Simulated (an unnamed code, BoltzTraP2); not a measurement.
**KI: band edges, effective masses and transport**

Aim: where do the bands of KI have their extrema, how heavy are electrons and holes, and what Seebeck coefficient follows?

Main program and level: unnamed code; DFT LDA, scalar-relativistic, plane waves, PAW.

## (1) Set-up

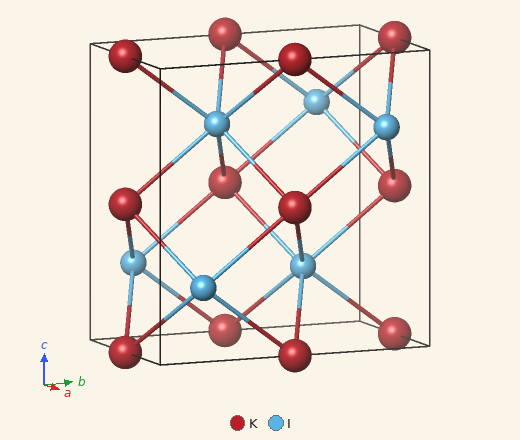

Start, viewed slightly off an axis; potassium red, iodine blue. This picture shows the conventional cell, with its axes. Some periodic images of atoms are drawn too.

## (2) A first look on a coarse mesh

A coarse mesh with broad smearing shows cheaply whether there is a gap and how far the cell is from rest. The later settings follow from it.

input.yaml

```yaml
crystal:
  lattice:
    - [2.51266, -4.255227, 0.0]
    - [2.51266, 4.255227, 0.0]
    - [0.0, 0.0, 8.676589]
  atoms:
    - { symbol: K, position: [0.5, 0.5, 0.5] }
    - { symbol: K, position: [0.5, 0.5, 0.0] }
    - { symbol: I, position: [0.84023, 0.15977, 0.25] }
    - { symbol: I, position: [0.15977, 0.84023, 0.75] }
kpoints:
  mp_grid: { grid: [4, 4, 2] }
hamiltonian:
  xc: lda
scf:
  occupations: { method: gaussian, width: 0.1 }
output:
  forces: true
  stress: true
  eigenvalues: true
```

On the command line:

```sh
$ dft run input.yaml --threads 2 --pin off --max-ram 5120MiB --backend cpu --events-out ev --progress --plain --runs-dir out
```

Numbers of over 12 decimals in the logs are rounded to 6 here.

Output:

```text
Engine: dft, aarch64-unknown-linux-gnu
Pseudopotentials: kind: paw
Pseudopotential: K, paw, valence charge 9, recommended cutoff 420 eV (normal), K.paw
Pseudopotential: I, paw, valence charge 17, recommended cutoff 420 eV (normal), I.paw
Functional definition: SPW92
  exchange = slater_x
  correlation = pw_c
Crystal: 4 atoms, lattice volume = 185.539 Å³
Basis set: ecut = 420 eV, 3643 PW (Γ)
Bands: 32, of which v1, the nominal top of the filled ones, is band 26 counted from 1 (25 counted from 0)
Symmetry: 8 space group operations
Space group: Cmcm (ITA 63), of the structure as read, at distance tolerance 5.7e-5 Å
k-points: 14 of 32
Non-local potential: K, projectors of the file, l = 0: 3, l = 1: 2, l = 2: 2
Non-local potential: I, projectors of the file, l = 0: 2, l = 1: 2, l = 2: 2, l = 3: 2
PAW form: soft (Blöchl's): semilocal exchange-correlation on the pseudo side does not see the compensation charge
PAW frozen core: K, regenerated for the run's functional, and the local potential with it (the file was generated under x = pbe(κ = 0.804, μ = 0.219515), c = pbe(β = 0.066725))
PAW frozen core: I, regenerated for the run's functional, and the local potential with it (the file was generated under x = pbe(κ = 0.804, μ = 0.219515), c = pbe(β = 0.066725))
PAW one-centre angular grid: K, 110 points (default); XC on 64 Gauss nodes
PAW one-centre angular grid: I, 590 points (default); XC on 64 Gauss nodes
Initial density: superposition of atomic densities (neutral atoms: chi_scale 0, normalization atom), corrected by the library's trained network
Initial wavefunctions: pseudopotential atomic-orbital guess
Functional: x = slater, c = lda
SCF iter   1: F=—  HF=-17709.954776 eV  |F-HF|=—  |Δ(HF+E_count)|=         —  Δρ=4.16e-3  dr2=1.51e-2  ethr=1.77e-3  ⟨swp⟩=9.6  Hψ=2365  notcnv=0
preconditioner: auto → Resta (q_TF=auto, 2.207 Å⁻¹)  ε∞=2.2  [insulator: Δε(μ)=3.376 eV  Ē_g=12.956 eV  σ=0.100 eV  W_gap=1.00  n_scr=36 (ndim 8)  ℏωp=14.4 eV  f_vac=0.167  D(μ)=0.00/eV (n_scr^D=0)  ε∞_Penn≈2.2]
SCF iter   2: F=—  HF=-17709.950577 eV  |F-HF|=—  |Δ(HF+E_count)|=   4.20e-3  Δρ=2.31e-3  dr2=4.76e-3  ethr=2.91e-5  ⟨swp⟩=1.7  Hψ=676  notcnv=0  defer=2
SCF iter   3: F=—  HF=-17709.950110 eV  |F-HF|=—  |Δ(HF+E_count)|=   4.67e-4  Δρ=4.84e-4  dr2=3.56e-4  ethr=9.15e-6  ⟨swp⟩=2.0  Hψ=787  notcnv=0  defer=1
automatic band count: iteration 3 solves 31 bands in place of 32: the levels show a gap, and the empty bands left out lie too high to hold charge; the band table lists the bands solved (type scf.n_extra_bands for more)
SCF iter   4: F=—  HF=-17709.949858 eV  |F-HF|=—  |Δ(HF+E_count)|=   2.52e-4  Δρ=1.93e-4  dr2=4.96e-5  ethr=6.85e-7  ⟨swp⟩=2.0  Hψ=787  notcnv=0  defer=1
SCF iter   5: F=—  HF=-17709.949784 eV  |F-HF|=—  |Δ(HF+E_count)|=   7.41e-5  Δρ=5.46e-5  dr2=3.93e-6  ethr=9.54e-8  ⟨swp⟩=2.0  Hψ=787  notcnv=0  defer=1
SCF iter   6: F=—  HF=-17709.949782 eV  |F-HF|=—  |Δ(HF+E_count)|=   2.12e-6  Δρ=1.32e-5  dr2=2.77e-7  ethr=7.55e-9  ⟨swp⟩=2.0  Hψ=787  notcnv=0  defer=1
SCF iter   7: F=-17709.949782 eV  HF=-17709.949782 eV  |F-HF|=1.24e-8  |Δ(HF+E_count)|=   5.58e-8  Δρ=2.96e-6  dr2=9.97e-9  ethr=1.92e-10  ⟨swp⟩=10.1  Hψ=1990  notcnv=0
SCF 1 converged in 7 iterations: F = -17709.949782 eV  dr2 = 9.97e-9
  greatest PAW one-centre occupation: 1.000 electrons in one spin orbital (limit 2), on the I atom at site 3 (counted from 0), in its partial waves of l = 2
SCF converged after 7 iterations
Free energy (F): -17709.949782 eV
Harris-Foulkes:  -17709.949782 eV  (|F-HF|=1.24e-8)
Internal energy: -17709.949782 eV  (E = F + TS)
E sigma→0 (E₀):  -17709.949782 eV
Fermi energy:    3.410333 eV
--- Per-component energies (eV) ---
  E_band       = -1075.321771
  E_kinetic    = 885.354121
  E_local      = -5803.744225  (includes V_loc(G=0)·N_el)
  E_nonlocal   = -139.740420
  E_hartree    = 2734.431913
  E_xc         = -519.657017
  E_vxc        = -583.270808  (∫ρ·V_xc dr)
  E_paw        = -10806.579851  (= ΣΔE_a)
  E_vpaw       = -902.792098  (= ΣTr[D̂ρ^β])
  E_aug_tail   = 0.000094  (compensation charges beyond the density's cutoff)
  E_ewald      = -4062.091827
  E_core_change = 2.077430  (= ΣΔE_core)
  E_smearing   = -0.000000  (= −TS)
  E_closure    = 0.000000  (closes the sum)
  Σ components = -17709.949782   (vs F -17709.949782, Δ=0.00e0)
--- Forces (eV/Å), atoms counted from 1 ---
  atom   1  K      0.00000000     0.00000000     0.00000000
  atom   2  K      0.00000000     0.00000000    -0.00000000
  atom   3  I      0.00000000     0.02892666     0.00000000
  atom   4  I     -0.00000000    -0.02892666    -0.00000000
  max |Σ_I F_I| component: 3.47e-18 eV/Å
--- Stress (GPa, compression-positive) ---
       -1.700104       0.000000       0.000000
        0.000000      -1.590183       0.000000
        0.000000       0.000000      -1.733994
  P = ⅓ Tr σ = -1.6748 GPa (-16.748 kbar)
--- Band table (eV; the first three rows and the last of 14) ---
  k-point 0: bands = [... 22 lower, 1.4551, 1.5101, 1.6512, 1.7160, 5.1046, 6.8942, 7.1820, 8.1209, ... 1 higher]
  k-point 1: bands = [... 22 lower, 1.5173, 1.5173, 1.5804, 1.5804, 6.2089, 6.2089, 7.7705, 7.7705, ... 1 higher]
  k-point 2: bands = [... 22 lower, 1.0768, 1.3773, 1.3867, 1.5466, 6.1537, 6.9735, 7.8422, 7.8700, ... 1 higher]
  k-point 13: bands = [... 22 lower, 1.2072, 1.2072, 1.2966, 1.2966, 6.9239, 6.9239, 7.1554, 7.1554, ... 1 higher]
```

The job ended after 1.7 s (2 threads of Arm Neoverse V2, shared host; peak memory 0.4 GiB; 3.2 s of CPU time).

In the SCF lines HF is the Harris–Foulkes energy and dr2 the Hartree energy of the density residual, in eV; the loop may stop once dr2 is under the threshold and the program's other checks hold. Hψ counts applications of the Hamiltonian.

A gap read on the k-mesh alone can miss the band edges.

Numbers from this step:

```yaml
free_energy: -17709.9498 eV
pressure: -1.675 GPa
energy_per_atom: -4427.4874 eV
volume_per_atom: 46.38 Å³
vbm_k: 0, 0, 0
cbm_k: 0, 0, 0
gap_on_the_ground_state_mesh: 3.389 eV
direct_gap_on_the_ground_state_mesh: 3.389 eV
```

The cell starts stretched (-1.7 GPa), and the mesh shows a gap of 3.39 eV.

## (3) Relaxing the structure

Gaps and masses hang on the geometry, which is therefore relaxed at this level first.

input.yaml, the sections that differ from step 2:

```yaml
kpoints:
  mp_grid: { grid: [6, 6, 4] }
scf:
  occupations: { method: gaussian, width: 0.02 }
relax:
  adjacent_minimum: "off"
  f_tol: 0.005
  max_steps: 80
  cell: { stress_tol: 0.05 }
# crystal, hamiltonian, output: as in step 2
```

Output:

```text
[...]
Crystal: 4 atoms, lattice volume = 185.539 Å³
Basis set: ecut = 420 eV, 3643 PW (Γ)
Bands: 32, of which v1, the nominal top of the filled ones, is band 26 counted from 1 (25 counted from 0)
Symmetry: 8 space group operations
[...]
k-points: 39 of 144
[...]
SCF iter   1: F=—  HF=-17709.956514 eV  |F-HF|=—  |Δ(HF+E_count)|=         —  Δρ=4.16e-3  dr2=1.54e-2  ethr=1.77e-3  ⟨swp⟩=10.7  Hψ=7017  notcnv=0  defer=1
[...]
SCF iter   7: F=-17709.951492 eV  HF=-17709.951492 eV  |F-HF|=9.48e-9  |Δ(HF+E_count)|=   1.27e-8  Δρ=2.68e-6  dr2=8.03e-9  ethr=1.92e-10  ⟨swp⟩=11.2  Hψ=5680  notcnv=0
SCF 1 converged in 7 iterations: F = -17709.951492 eV  dr2 = 8.03e-9
[...]
relax step   1: F+E_penalty+E_count = -17709.95149151 eV  Δ(F+E_penalty+E_count) = +0.000e0 eV  max|allowed force component| = 2.886e-2 eV/Å  Δτ_max = 0.0000 Å  P = -1.680 GPa  Ω = 185.539 Å³  (7 SCF iters, dr2 threshold 1.00e-7 eV, accepted)
Crystal: 4 atoms, lattice volume = 174.813 Å³
Basis set: ecut = 420 eV, 3405 PW (Γ)
[...]
iter 1 solved again at ethr=2.54e-5 eV; its pass at ethr=3.10e-3 eV (dr2=1.32e-2 eV) is discarded
[...]
SCF iter   6: F=-17710.050490 eV  HF=-17710.050490 eV  |F-HF|=2.85e-9  |Δ(HF+E_count)|=   3.60e-7  Δρ=3.92e-6  dr2=3.64e-8  ethr=7.69e-10  ⟨swp⟩=7.3  Hψ=5595  notcnv=0
SCF 2 converged in 6 iterations: F = -17710.050490 eV  dr2 = 3.64e-8
relax step   2: F+E_penalty+E_count = -17710.05049040 eV  Δ(F+E_penalty+E_count) = -9.900e-2 eV  max|allowed force component| = 2.499e-2 eV/Å  Δτ_max = 0.0121 Å  P = -1.204 GPa  Ω = 174.813 Å³  energy of the carried Pulay correction = +1.011e-3 eV  (6 SCF iters, dr2 threshold 4.00e-7 eV, accepted)
Crystal: 4 atoms, lattice volume = 153.330 Å³
Basis set: ecut = 420 eV, 3021 PW (Γ)
[...]
SCF iter   6: F=-17710.108423 eV  HF=-17710.108423 eV  |F-HF|=6.29e-8  |Δ(HF+E_count)|=   9.49e-7  Δρ=7.05e-6  dr2=8.86e-8  ethr=7.69e-10  ⟨swp⟩=8.4  Hψ=5684  notcnv=0
the search or the solves at the SCF's close seem to have found levels that the self-consistency loop had missed (the run counts 1). By its estimate they hold under 1e-12 electrons; where the run keeps them, the occupations were computed again with them
SCF 3 converged in 6 iterations: F = -17710.108423 eV  dr2 = 8.86e-8
relax step   3: F+E_penalty+E_count = -17710.10842341 eV  Δ(F+E_penalty+E_count) = -5.793e-2 eV  max|allowed force component| = 2.075e-2 eV/Å  Δτ_max = 0.0436 Å  P = +0.618 GPa  Ω = 153.330 Å³  energy of the carried Pulay correction = +3.229e-3 eV  (6 SCF iters, dr2 threshold 4.00e-7 eV, accepted)
[...]
relax step   4: F+E_penalty+E_count = -17710.11740266 eV  Δ(F+E_penalty+E_count) = -8.979e-3 eV  max|allowed force component| = 9.148e-4 eV/Å  Δτ_max = 0.0152 Å  P = -0.004 GPa  Ω = 159.180 Å³  energy of the carried Pulay correction = +2.597e-3 eV  (5 SCF iters, dr2 threshold 4.00e-7 eV, accepted)
[...]
relax step   5: F+E_penalty+E_count = -17710.11889983 eV  Δ(F+E_penalty+E_count) = -1.497e-3 eV  max|allowed force component| = 9.151e-4 eV/Å  Δτ_max = 0.0099 Å  P = -0.012 GPa  Ω = 159.055 Å³  energy of the carried Pulay correction = +2.611e-3 eV  (5 SCF iters, dr2 threshold 5.48e-8 eV, accepted)
[...]
SCF iter   5: F=-17710.116609 eV  HF=-17710.116609 eV  |F-HF|=3.64e-12  |Δ(HF+E_count)|=  1.42e-10  Δρ=8.04e-8  dr2=9.74e-12  ethr=1.00e-12  ⟨swp⟩=4.8  Hψ=5638  notcnv=0
SCF 6 converged in 5 iterations: F = -17710.116609 eV  dr2 = 9.74e-12
relax step   6: F+E_penalty+E_count = -17710.11660930 eV  Δ(F+E_penalty+E_count) = +2.291e-3 eV  max|allowed force component| = 8.654e-4 eV/Å  Δτ_max = 0.0000 Å  P = -0.019 GPa  Ω = 159.055 Å³  stress off target by 3.09e-2 GPa  SCF on the basis re-selected at this cell (its energy is not comparable with the rows above)  (5 SCF iters)
basis re-selected at this cell: Δ(F+E_penalty+E_count) = +2.291e-3 eV, ΔP = -0.007 GPa vs the last step (what re-selecting the basis moved, of the pressure what is left beyond the Pulay correction that the steps carried, after the strain that the cell walked since its last selection, with what the two solves' SCF thresholds leave and, on support functions, any second-order correction that the steps lacked; it is no measure of the basis error at this ecutwfc). The dense FFT grid was sized anew with the basis: this SCF ran on 32×32×60 points, the steps before it on 36×36×60, so part of this shift can come from that change (see relax.cell in the input reference). [rest of the remark cut]
SCF converged after 5 iterations
Free energy (F): -17710.116609 eV
[...]
Internal energy: -17710.116609 eV  (E = F + TS)
E sigma→0 (E₀):  -17710.116609 eV
Fermi energy:    4.840582 eV
[...]
--- Forces (eV/Å), atoms counted from 1 ---
  atom   1  K     -0.00000000    -0.00000000    -0.00000000
  atom   2  K      0.00000000    -0.00000000     0.00000000
  atom   3  I      0.00000000    -0.00086535     0.00000000
  atom   4  I     -0.00000000     0.00086535    -0.00000000
  max |Σ_I F_I| component: 1.08e-19 eV/Å
--- Stress (GPa, compression-positive) ---
       -0.010210       0.000000       0.000000
        0.000000      -0.015479       0.000000
        0.000000       0.000000      -0.030852
  P = ⅓ Tr σ = -0.0188 GPa (-0.188 kbar)
--- Band table (eV; the first three rows and the last of 39) ---
  k-point 0: bands = [... 22 lower, 2.5919, 2.7203, 2.9613, 2.9653, 6.7159, 8.2780, 8.3596, 9.4363, ... 2 higher]
  k-point 1: bands = [... 22 lower, 2.6380, 2.6419, 2.9013, 2.9052, 7.1508, 8.2841, 8.4664, 9.5596, ... 2 higher]
  k-point 2: bands = [... 22 lower, 2.7647, 2.7647, 2.7686, 2.7686, 7.9141, 7.9141, 9.1203, 9.1203, ... 2 higher]
  k-point 38: bands = [... 22 lower, 2.2968, 2.2968, 2.5098, 2.5098, 8.2718, 8.2718, 8.4804, 8.4804, ... 2 higher]
--- Relaxed structure (5 steps of the walk, 5 accepted, 1 SCFs on fresh bases) ---
  F+E_penalty+E_count = -17710.11660930 eV   max|allowed force component| = 8.654e-4 eV/Å   (the final SCF, on the basis selected at the relaxed cell)
  cell:  # Å, volume = 159.0553 Å³
    - [2.350272, -4.076045, 1.504267936871853e-17]
    - [2.350272, 4.076045, 1.5042679368718542e-17]
    - [5.1944611026223286e-17, 0, 8.301589]
  atoms:
    - { symbol: K, position: [0.5, 0.5, 0.5] }
    - { symbol: K, position: [0.5, 0.5, 0.0] }
    - { symbol: I, position: [0.833070, 0.166930, 0.25] }
    - { symbol: I, position: [0.166930, 0.833070, 0.750000] }
```

Run time: 28 s. Hardware: 2 threads; peak memory 0.52 GiB; 56 s of CPU time.

Relaxation path:

```tsv
step	energy less that of the first step (eV)	largest force component (eV/Å)	pressure (GPa)	volume (Å³)
1	0.0000	0.0289	-1.68	185.54
2	-0.0990	0.0250	-1.20	174.81
3	-0.1569	0.0208	0.62	153.33
4	-0.1659	0.0009	0.00	159.18
5	-0.1674	0.0009	-0.01	159.06
6*	-0.1651	0.0009	-0.02	159.06
```

Relaxation steps marked * repeat the geometry before them on a plane-wave basis chosen anew for their cell, so energy and pressure can jump there.

Forces are held to the 8 operations that the run works with; a distortion that breaks them can't arise in this run.

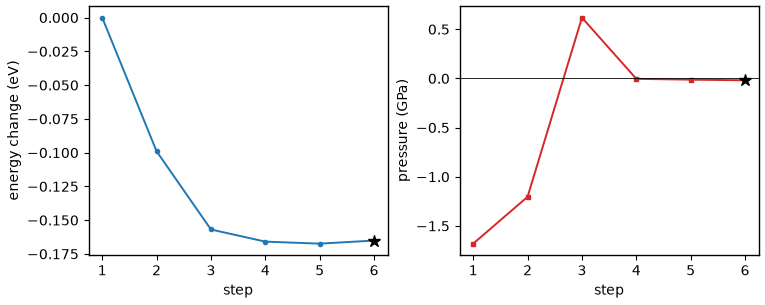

Energy and pressure along the relaxation. Stars mark steps on a basis chosen anew.

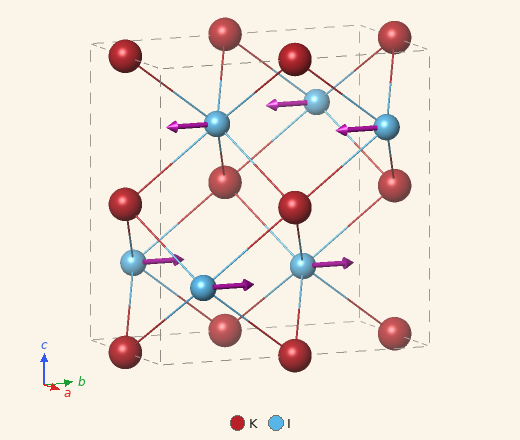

Displacements in the relaxation, exaggerated, measured against the changing cell; the longest in the cell stands for 0.06 Å. Some periodic images of atoms are drawn too.

```tsv
cell as run	before	after	change
a (Å)	4.942	4.705	-4.8 %
b (Å)	4.942	4.705	-4.8 %
c (Å)	8.677	8.302	-4.3 %
γ (°)	118.88	120.06	+1.0 %
volume (Å³/atom)	46.38	39.76	-14.3 %
```

The atoms that moved most (Å, as changes of fractional coordinates times the final cell):

```tsv
atom	dx	dy	dz	length
I3	0.000	0.058	0.000	0.058
I4	0.000	-0.058	0.000	0.058
```

Numbers from this step:

- free energy: -17710.1166 eV
- pressure: -0.01885 GPa
- energy per atom: -4427.5292 eV
- volume per atom: 39.76 Å³
- gap on the ground-state mesh: 3.751 eV
- direct gap on the ground-state mesh: 3.751 eV

The relaxation ends with a largest force component of 8.6e-4 eV/Å and a pressure of -0.02 GPa.

## (4) Relaxation

This relaxation starts from the cell in which the run before ended, with a plane-wave basis chosen for that cell.

input.yaml, the sections that differ from step 3:

```yaml
crystal:
  lattice:
    - [2.3502716058, -4.0760451277, 0.0]
    - [2.3502716058, 4.0760451277, 0.0]
    - [0.0, 0.0, 8.301589374]
  atoms:
    - { symbol: K, position: [0.5, 0.5, 0.5] }
    - { symbol: K, position: [0.5, 0.5, 0.0] }
    - { symbol: I, position: [0.8330696403, 0.1669303597, 0.25] }
    - { symbol: I, position: [0.1669303597, 0.8330696403, 0.75] }
# kpoints, hamiltonian, scf, output, relax: as in step 3
```

Output:

```text
[...]
Crystal: 4 atoms, lattice volume = 159.055 Å³
Basis set: ecut = 420 eV, 3069 PW (Γ)
Bands: 32, of which v1, the nominal top of the filled ones, is band 26 counted from 1 (25 counted from 0)
Symmetry: 8 space group operations
[...]
k-points: 39 of 144
[...]
--- Relaxed structure (1 steps of the walk, 1 accepted, 1 SCFs on fresh bases) ---
[...]
cell:  # Å, volume = 159.0553 Å³
    - [2.3502716058, -4.0760451277, 0.0]
    - [2.3502716058, 4.0760451277, 0.0]
    - [0.0, 0.0, 8.301589374]
  atoms:
    - { symbol: K, position: [0.5, 0.5, 0.500000] }
    - { symbol: K, position: [0.5, 0.5, 0.0] }
    - { symbol: I, position: [0.8330696403, 0.166930, 0.250000] }
    - { symbol: I, position: [0.166930, 0.8330696403, 0.750000] }
[key lines of the parts left out:]
SCF converged after 5 iterations
Free energy (F): -17710.116609 eV
Fermi energy:    4.840582 eV
P = ⅓ Tr σ = -0.0188 GPa (-0.188 kbar)
```

Run time: 9.9 s. Hardware: 2 threads; peak memory 0.47 GiB.

Little changed from the start: no atom moved by 0.005 Å and no cell edge by 0.1 %.

## (5) Tight relaxation

The runs that follow take small differences, which need a base closer to rest than an ordinary relaxation gives.

input.yaml: that of step 4 with these lines changed.

```diff
@@ -15,3 +15,3 @@
 scf:
-  occupations: { method: gaussian, width: 0.02 }
+  occupations: { method: fixed }
 output:
@@ -22,4 +22,4 @@
   adjacent_minimum: "off"
-  f_tol: 0.005
-  max_steps: 80
-  cell: { stress_tol: 0.05 }
+  f_tol: 0.001
+  max_steps: 60
+  cell: { stress_tol: 0.01 }
```

Output:

```text
[...]
Crystal: 4 atoms, lattice volume = 159.055 Å³
Basis set: ecut = 420 eV, 3069 PW (Γ)
Bands: 32, of which v1, the nominal top of the filled ones, is band 26 counted from 1 (25 counted from 0)
Symmetry: 8 space group operations
[...]
k-points: 39 of 144
[...]
--- Relaxed structure (3 steps of the walk, 3 accepted, 1 SCFs on fresh bases) ---
[...]
cell:  # Å, volume = 158.8609 Å³
    - [2.350891, -4.074271, 0.0]
    - [2.350891, 4.074271, 0.0]
    - [0.0, 0.0, 8.292869]
  atoms:
    - { symbol: K, position: [0.5, 0.5, 0.500000] }
    - { symbol: K, position: [0.5, 0.5, 0] }
    - { symbol: I, position: [0.833241, 0.166759, 0.250000] }
    - { symbol: I, position: [0.166759, 0.833241, 0.750000] }
[key lines of the parts left out:]
SCF converged after 6 iterations
Free energy (F): -17710.116630 eV
Fermi energy:    2.973705 eV
P = ⅓ Tr σ = 0.0019 GPa (0.019 kbar)
```

The job ended after 18 s (2 threads; peak memory 0.47 GiB; 35 s of CPU time).

Step by step:

```tsv
step	energy less that of the first step (eV)	largest force component (eV/Å)	pressure (GPa)	volume (Å³)
1	0.0000	0.0009	-0.02	159.06
2	0.0000	0.0005	-0.01	158.97
3	0.0000	0.0001	0.00	158.86
4*	0.0000	0.0001	0.00	158.86
```

Relaxation steps marked * repeat the geometry before them on a plane-wave basis chosen anew for their cell, so energy and pressure can jump there.

The run keeps the 8 symmetry operations that it works with, so distortions that break them were not tested.

```tsv
conventional cell, symmetrised	before	after	change
a (Å)	4.703	4.703	+0.0 %
b (Å)	4.703	4.703	+0.0 %
c (Å)	8.302	8.293	-0.1 %
volume (Å³/atom)	39.76	39.72	-0.1 %
```

The relaxed structure:

```cif
data_structure
_symmetry_space_group_name_H-M 'P 1'
_symmetry_Int_Tables_number 1
_cell_length_a 4.7039
_cell_length_b 4.7039
_cell_length_c 8.2929
_cell_angle_alpha 90.000
_cell_angle_beta 90.000
_cell_angle_gamma 120.029
_cell_volume 158.86
loop_
_atom_site_label
_atom_site_type_symbol
_atom_site_fract_x
_atom_site_fract_y
_atom_site_fract_z
_atom_site_occupancy
K1 K 0.50000 0.50000 0.50000 1
K2 K 0.50000 0.50000 0.00000 1
I3 I 0.83324 0.16676 0.25000 1
I4 I 0.16676 0.83324 0.75000 1
```

Numbers from this step:

```
pressure                            : 0.001918 GPa
volume per atom                     : 39.72 Å³
gap on the ground-state mesh        : 3.757 eV
direct gap on the ground-state mesh : 3.757 eV
```

The cell shrank by 0.1 % in volume.

[end of part 1 of 3]

[Launcher and loader lines and one remark on files are left out of these logs.]

[Logs are printed without paths, hosts, clocks, repeated set-up lines and the standing remarks that a program may print on its own settings, such as how far it seeks lower states.]

[Hosts, paths, dates, database ids (printed as entryN), source tags and the programs' standing remarks are cut or masked in the printed files.]
